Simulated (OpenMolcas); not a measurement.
## Multiconfigurational calculation for Cu³⁺

Cu³⁺, among 4 point charges of −2 e at 2.09 Å, square (D4h), whose field is part of the energies. Computed at this level: state-averaged CASSCF, active space 8 electrons in the shell 3d, basis ANO-RCC-VDZP, DKH2 scalar Hamiltonian, spin-orbit coupling by RASSI with atomic mean-field integrals (OpenMolcas).

## Input file
```
&GATEWAY
Coord
1

Cu 0.0 0.0 0.0
Basis=ANO-RCC-VDZP
Group=XYZ
NoMove
AngMom=0.0 0.0 0.0
AMFI
XField
2 Angstrom 0
2.090000 0.000000 0.000000 -2.000000
0.000000 2.090000 0.000000 -2.000000
&SEWARD
&RASSCF
FileOrb=start.orb
Symmetry=1
Spin=3
nActEl=8 0 0
Inactive=3 6
Ras2=5 0
CIRoot=10 10 1
SDav=10
CIMx=300
Iter=120 100
PrWF=0.3
OrbListing=Nothing
MaxOrb=0
>>> COPY $Project.JobIph JOB001
&RASSCF
FileOrb=start.orb
Symmetry=1
Spin=1
nActEl=8 0 0
Inactive=3 6
Ras2=5 0
CIRoot=15 15 1
SDav=15
CIMx=300
Iter=120 100
PrWF=0.3
OrbListing=Nothing
MaxOrb=0
>>> COPY $Project.JobIph JOB002
&RASSI
NrOfJobIphs=2 10 15
1 2 3 4 5 6 7 8 9 10
1 2 3 4 5 6 7 8 9 10 11 12 13 14 15
IphNames
JOB001
JOB002
EJob
SpinOrbit
DIPRint=1.0
SOCoupling=1000.0
Subsets=2
Property=9
'ANGMOM' 1 'ANGMOM' 2 'ANGMOM' 3 'MLTPL  1' 1 'MLTPL  1' 2 'MLTPL  1' 3
'AMFI' 1 'AMFI' 2 'AMFI' 3
SOProperty=3
'ANGMOM' 1 'ANGMOM' 2 'ANGMOM' 3
```

The file start.orb holds starting orbitals from an earlier step. A driver script formed the levels outside the program, from RASSI's spin-orbit matrix and the active-space energies, averaged over the components of each term or state.

Hardware: 1 thread of Arm Neoverse V2, 24 GiB of memory available, shared host.

Run as:
```bash
OMP_NUM_THREADS=1 MOLCAS_MEM=1689 MOLCAS_PROJECT=a pymolcas a.inp > a.log  # once for each step of the input, in one work folder
```

## Output (extracts)
```
--- SEWARD ---
Basis set label: CU.ANO-RCC...5S4P2D1F.

      Electronic valence basis set:
      ------------------
      Associated Effective Charge  29.000000 au
      Associated Actual Charge     29.000000 au
      Nuclear Model: Point charge

      Shell  nPrim  nBasis  Cartesian Spherical Contaminant
         s      21       5        X
         p      15       4        X
         d      10       2                 X
         f       6       1                 X
                  Relativistic Douglas-Kroll-Hess integrals:
                    - DKH order of Hamiltonian: 2
                    - DKH order of Properties : 0
                  Atomic mean-field integrals
--- RASSCF ---
Wave function specifications:
      -----------------------------

      Number of closed shell electrons          18
      Number of electrons in active shells       8
      Max number of holes in RAS1 space          0
      Max nr of electrons in RAS3 space          0
      Number of inactive orbitals                9
      Number of active orbitals                  5
      Number of secondary orbitals              20
      Spin quantum number                      1.0
      State symmetry                             1
Orbital specifications:
      -----------------------

      Symmetry species                           1   2
                                                ag  au
      Frozen orbitals                            0   0
      Inactive orbitals                          3   6
      Active orbitals                            5   0
      RAS1 orbitals                              0   0
      RAS2 orbitals                              5   0
      RAS3 orbitals                              0   0
      Secondary orbitals                         7  13
      Deleted orbitals                           0   0
      Number of basis functions                 15  19
      Number of CSFs                            10
      Number of root(s) required                10
      Iter CI   SX   CI       RASSCF       Energy    max ROT     max BLB   max BLB  Level Ln srch  Step   QN
          iter iter root      energy       change     param      element    value   shift minimum  type update
 Nr of preliminary CI iterations:   1
      Total energies have been shifted. Add                -1000.00 au
        1   1    6    0  -656.54438427    0.00E+00  -1.56E-01*   8  15 1  8.16E-01*  0.00   0.00    SX    NO
        2   1    7    0  -656.85523220   -3.11E-01* -8.45E-02    6  12 2  4.89E-01*  0.00   0.00    SX    NO
        3   1    6    0  -656.90147274   -4.62E-02*  6.63E-02    4  10 2 -2.89E-01*  0.00   0.00    SX    NO
        4   1    7    0  -656.92850977   -2.70E-02* -5.29E-02    6  12 2  2.35E-01*  0.00   0.00    SX    NO
        5   1    6    0  -656.93968749   -1.12E-02* -2.16E-02    4  10 2 -1.87E-01*  0.00   0.55    LS   YES
        6   1    6    0  -656.96462706   -2.49E-02*  2.72E-03    8  15 1  1.79E-02*  0.00   1.11    QN   YES
        7   1    5    0  -656.96487750   -2.50E-04* -1.82E-04    6  12 2  1.28E-03*  0.00   0.96    QN   YES
        8   1    4    0  -656.96487806   -5.65E-07* -3.47E-05    6  12 2  1.14E-04*  0.00   1.07    QN   YES
        9   1    3    0  -656.96487807   -7.72E-09  -6.17E-06    7  14 1  9.82E-06   0.00   1.12    QN   YES
      Convergence after  9 iterations
       10   1    3    0  -656.96487807   -1.70E-10  -6.17E-06    5  11 2 -2.02E-06   0.00   1.12    QN   YES
      Natural orbitals and occupation numbers for root  1
      sym 1:   1.749146   1.250854   2.000000   1.749146   1.250854
      Natural orbitals and occupation numbers for root  2
      sym 1:   1.749146   1.749146   2.000000   1.250854   1.250854
      Natural orbitals and occupation numbers for root  3
      sym 1:   2.000000   2.000000   1.000000   2.000000   1.000000
::    RASSCF root number  1 Total energy:  -1657.00637479
::    RASSCF root number  2 Total energy:  -1657.00637479
::    RASSCF root number  3 Total energy:  -1657.00118259
::    RASSCF root number  4 Total energy:  -1656.99461722
::    RASSCF root number  5 Total energy:  -1656.99139369
::    RASSCF root number  6 Total energy:  -1656.99069112
::    RASSCF root number  7 Total energy:  -1656.99069112
::    RASSCF root number  8 Total energy:  -1656.91402002
::    RASSCF root number  9 Total energy:  -1656.87671770
::    RASSCF root number 10 Total energy:  -1656.87671770
--- RASSCF ---
Wave function specifications:
      -----------------------------

      Number of closed shell electrons          18
      Number of electrons in active shells       8
      Max number of holes in RAS1 space          0
      Max nr of electrons in RAS3 space          0
      Number of inactive orbitals                9
      Number of active orbitals                  5
      Number of secondary orbitals              20
      Spin quantum number                      0.0
      State symmetry                             1
Orbital specifications:
      -----------------------

      Symmetry species                           1   2
                                                ag  au
      Frozen orbitals                            0   0
      Inactive orbitals                          3   6
      Active orbitals                            5   0
      RAS1 orbitals                              0   0
      RAS2 orbitals                              5   0
      RAS3 orbitals                              0   0
      Secondary orbitals                         7  13
      Deleted orbitals                           0   0
      Number of basis functions                 15  19
      Number of CSFs                            15
      Number of root(s) required                15
      Iter CI   SX   CI       RASSCF       Energy    max ROT     max BLB   max BLB  Level Ln srch  Step   QN
          iter iter root      energy       change     param      element    value   shift minimum  type update
 Nr of preliminary CI iterations:   1
      Total energies have been shifted. Add                -1000.00 au
        1   1    5    0  -656.86824569    0.00E+00  -3.19E-03    4  11 1 -1.24E-02*  0.00   0.00    SX    NO
        2   1    6    0  -656.86832372   -7.80E-05* -2.12E-03    5  11 2 -1.11E-02*  0.00   0.00    SX    NO
        3   1    5    0  -656.86834279   -1.91E-05* -1.89E-03    5  11 2  7.86E-03*  0.00   0.00    SX    NO
        4   1    5    0  -656.86835562   -1.28E-05* -1.60E-03    5  11 2 -6.92E-03*  0.00   0.00    SX    NO
        5   1    5    0  -656.86836500   -9.39E-06* -7.32E-04    5  11 2  5.86E-03*  0.00   0.54    LS   YES
        6   1    4    0  -656.86838963   -2.46E-05*  3.80E-06    4  11 1 -2.27E-05   0.00   1.00    QN   YES
        7   1    3    0  -656.86838963   -4.68E-10  -9.14E-07    6  10 2 -2.62E-06   0.00   1.06    QN   YES
      Convergence after  7 iterations
        8   1    3    0  -656.86838963   -4.77E-12  -9.14E-07    6  10 2 -3.43E-07   0.00   1.06    QN   YES
      Natural orbitals and occupation numbers for root  1
      sym 1:   1.712137   1.860448   1.760978   1.860448   0.805989
      Natural orbitals and occupation numbers for root  2
      sym 1:   1.606203   1.393797   2.000000   1.606203   1.393797
      Natural orbitals and occupation numbers for root  3
      sym 1:   1.393797   1.606203   2.000000   1.393797   1.606203
::    RASSCF root number  1 Total energy:  -1656.93086023
::    RASSCF root number  2 Total energy:  -1656.91939977
::    RASSCF root number  3 Total energy:  -1656.91939977
::    RASSCF root number  4 Total energy:  -1656.90808613
::    RASSCF root number  5 Total energy:  -1656.90610609
::    RASSCF root number  6 Total energy:  -1656.90403969
::    RASSCF root number  7 Total energy:  -1656.90128402
::    RASSCF root number  8 Total energy:  -1656.87468314
::    RASSCF root number  9 Total energy:  -1656.87468314
::    RASSCF root number 10 Total energy:  -1656.85226984
::    RASSCF root number 11 Total energy:  -1656.85031226
::    RASSCF root number 12 Total energy:  -1656.83901703
::    RASSCF root number 13 Total energy:  -1656.83901703
::    RASSCF root number 14 Total energy:  -1656.83514594
::    RASSCF root number 15 Total energy:  -1656.67154036
--- RASSI ---
SPIN-FREE ENERGIES:
  (Shifted by EMIN (a.u.) =      -1657.0063747861)

 SF State       Relative EMIN(au)   Rel lowest level(eV)    D:o, cm**(-1)      L_eff

     1             0.0000000000        0.0000000000              0.0000         3.0
     2             0.0000000000        0.0000000000              0.0000         3.0
     3             0.0051922006        0.1412869773           1139.5563         3.0
     4             0.0117575691        0.3199397544           2580.4881         2.8
     5             0.0149810916        0.4076562693           3287.9696         3.0
     6             0.0156836675        0.4267743332           3442.1671         3.0
     7             0.0156836675        0.4267743332           3442.1671         3.0
    11             0.0755145533        2.0548556766          16573.5287         2.2
    12             0.0869750157        2.3667107452          19088.8095         2.1
    13             0.0869750157        2.3667107452          19088.8095         2.1
     8             0.0923547697        2.5131013098          20269.5290         1.3
    14             0.0982886555        2.6745705672          21571.8664         2.2
    15             0.1002686982        2.7284502750          22006.4356         4.0
    16             0.1023350965        2.7846798372          22459.9576         3.9
    17             0.1050907675        2.8596654644          23064.7574         2.1
     9             0.1296570883        3.5281491100          28456.4417         1.1
    10             0.1296570883        3.5281491100          28456.4417         1.1
    18             0.1316916467        3.5835122645          28902.9756         4.0
    19             0.1316916467        3.5835122645          28902.9756         4.0
    20             0.1541049495        4.1934093044          33822.1270         3.9
    21             0.1560625211        4.2466775406          34251.7643         3.9
    22             0.1673577529        4.5540364551          36730.7811         4.0
    23             0.1673577529        4.5540364551          36730.7811         4.0
    24             0.1712288470        4.6593742910          37580.3881         4.0
    25             0.3348344238        9.1113088356          73487.6617         0.1
     Dipole printing threshold changed to   1.00000000E+00
Eigenvalues of complex Hamiltonian:
   -----------------------------------
  (Shifted by EMIN (a.u.) =      -1657.0063747861)

 SO State       Relative EMIN(au)   Rel lowest level(eV)    D:o, cm**(-1)     J-value

     1            -0.0063752949        0.0000000000              0.0000         1.7
     2            -0.0062624274        0.0030712810             24.7716         1.6
     3            -0.0026497691        0.1013767219            817.6584         2.7
     4            -0.0026497691        0.1013767219            817.6584         2.7
     5            -0.0006171586        0.1566868705           1263.7648         3.3
     6             0.0049122860        0.3071507224           2477.3376         2.0
     7             0.0056966711        0.3284949288           2649.4903         1.8
     8             0.0056966711        0.3284949288           2649.4903         1.8
     9             0.0069042556        0.3613549786           2914.5245         3.8
    10             0.0076728409        0.3822692496           3083.2094         3.6
    11             0.0076728409        0.3822692496           3083.2094         3.6
    12             0.0088735257        0.4149415459           3346.7293         3.5
    13             0.0098578798        0.4417271865           3562.7700         1.2
    14             0.0145950300        0.5706316093           4602.4543         2.8
    15             0.0145950300        0.5706316093           4602.4543         2.8
    16             0.0153710978        0.5917494901           4772.7815         2.5
    17             0.0174702722        0.6488709372           5233.4971         2.9
    18             0.0205290971        0.7321058010           5904.8315         1.6
    19             0.0212366088        0.7513581751           6060.1124         2.0
    20             0.0213409371        0.7541970940           6083.0098         1.8
    21             0.0213409371        0.7541970940           6083.0098         1.8
    22             0.0754794928        2.2273822435          17965.0494         2.0
    23             0.0842270773        2.4654161432          19884.9222         1.9
    24             0.0842270773        2.4654161432          19884.9222         1.9
    25             0.0928107720        2.6989903771          21768.8255         1.9
    26             0.0953885053        2.7691340732          22334.5725         1.7
    27             0.0953885053        2.7691340731          22334.5725         1.7
    28             0.0976150263        2.8297207971          22823.2374         1.2
    29             0.1004463058        2.9067638359          23444.6314         1.6
    30             0.1026387696        2.9664238160          23925.8216         1.6
    31             0.1038741077        3.0000390763          24196.9470         1.1
    32             0.1285371292        3.6711540820          29609.8545         1.2
    33             0.1290592745        3.6853623780          29724.4522         1.1
    34             0.1299651182        3.7100116417          29923.2619         1.4
    35             0.1299651182        3.7100116417          29923.2619         1.4
    36             0.1318063456        3.7601139916          30327.3646         1.0
    37             0.1318230707        3.7605691051          30331.0353         1.1
    38             0.1318912793        3.7624251545          30346.0054         2.8
    39             0.1318912793        3.7624251545          30346.0054         2.8
    40             0.1543806207        4.3743913118          35281.8453         3.4
    41             0.1562732766        4.4258931003          35697.2353         3.5
Weights of the five most important spin-orbit-free states for each spin-orbit state.

 SO State  Total energy (au)           Spin-free states, spin, and weights
 -------------------------------------------------------------------------------------------------------
    1        -0.006375       2 1.0  0.4931    1 1.0  0.4931    4 1.0  0.0061    6 1.0  0.0030    7 1.0  0.0030
    2        -0.006262       1 1.0  0.4939    2 1.0  0.4939    7 1.0  0.0053    6 1.0  0.0053   15 0.0  0.0016
    3        -0.002650       2 1.0  0.7006    3 1.0  0.2483    5 1.0  0.0366    4 1.0  0.0103    6 1.0  0.0019
    4        -0.002650       1 1.0  0.7006    3 1.0  0.2483    5 1.0  0.0366    4 1.0  0.0103    7 1.0  0.0019
    5        -0.000617       3 1.0  0.5075    2 1.0  0.2077    1 1.0  0.2077    6 1.0  0.0382    7 1.0  0.0382
    6         0.004912       1 1.0  0.4769    2 1.0  0.4769    6 1.0  0.0174    7 1.0  0.0174    5 1.0  0.0090
    7         0.005697       3 1.0  0.6364    2 1.0  0.1464    1 1.0  0.1317    5 1.0  0.0742    4 1.0  0.0094
    8         0.005697       3 1.0  0.6364    1 1.0  0.1464    2 1.0  0.1317    5 1.0  0.0742    4 1.0  0.0094
    9         0.006904       4 1.0  0.6969    7 1.0  0.1498    6 1.0  0.1498   11 0.0  0.0025   24 0.0  0.0005
   10         0.007673       4 1.0  0.4994    7 1.0  0.2051    6 1.0  0.1818    5 1.0  0.0914    3 1.0  0.0086
   11         0.007673       4 1.0  0.4994    6 1.0  0.2051    7 1.0  0.1818    5 1.0  0.0914    3 1.0  0.0086
   12         0.008874       5 1.0  0.4826    6 1.0  0.2558    7 1.0  0.2558    1 1.0  0.0024    2 1.0  0.0024
```

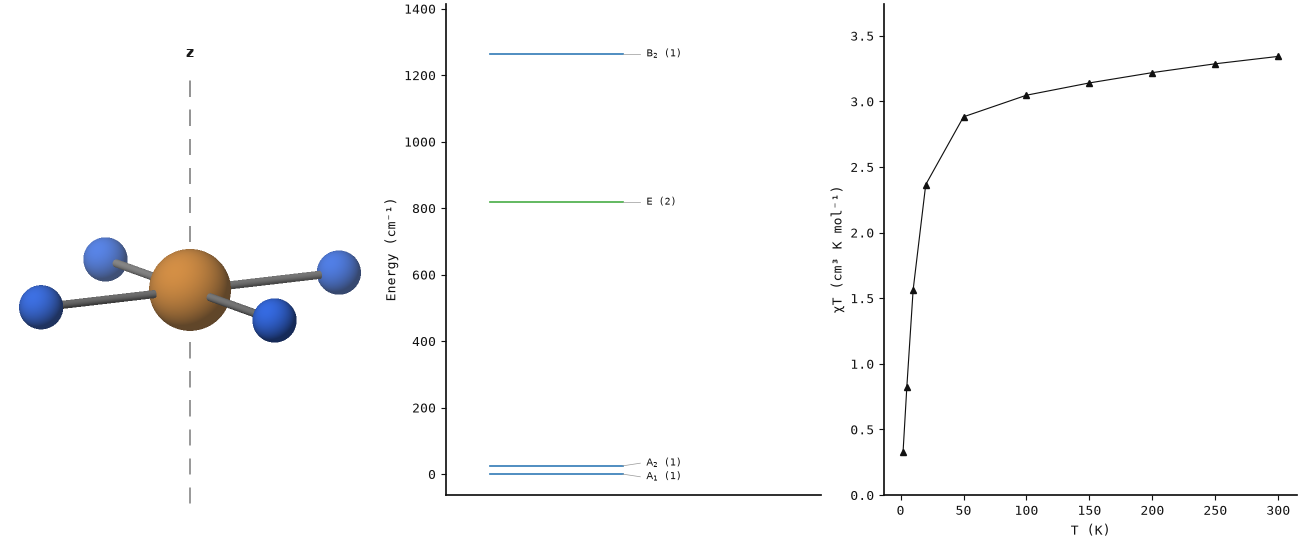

**Figure 1.** Cu³⁺ (3d⁸) among 4 point charges of −2 e at 2.09 Å, arranged as: square (D4h), with its levels and susceptibility. Labels give the representation in O, Td, D4 or D3 as the site allows (double group for half-integer spin) where it could be assigned and, in brackets, the degeneracy; spin-free states, where drawn, share the zero of the spin-orbit levels. Powder susceptibility by Van Vleck's formula. The ground level is A₁, non-degenerate, 100 % from states of spin multiplicity 3. The next level lies at 25 cm⁻¹ (A₂). χT is 0.331 cm³ K mol⁻¹ at 2 K and 3.34 at 300 K, an effective moment of 5.17 μB.

## Results in brief

- outcome: converged
- energy of the lowest spin-free term: −1657.00637 hartree
- energy of the lowest spin-orbit level: −1657.01275 hartree
- largest spread among components of a term: 0.0 cm⁻¹
- wall time: 4.3 s

## Remarks

Without dynamic correlation the splittings between terms come out too large, often by 20 to 50 %. Limits: point charges lack covalency, field too small at true ligand charges.
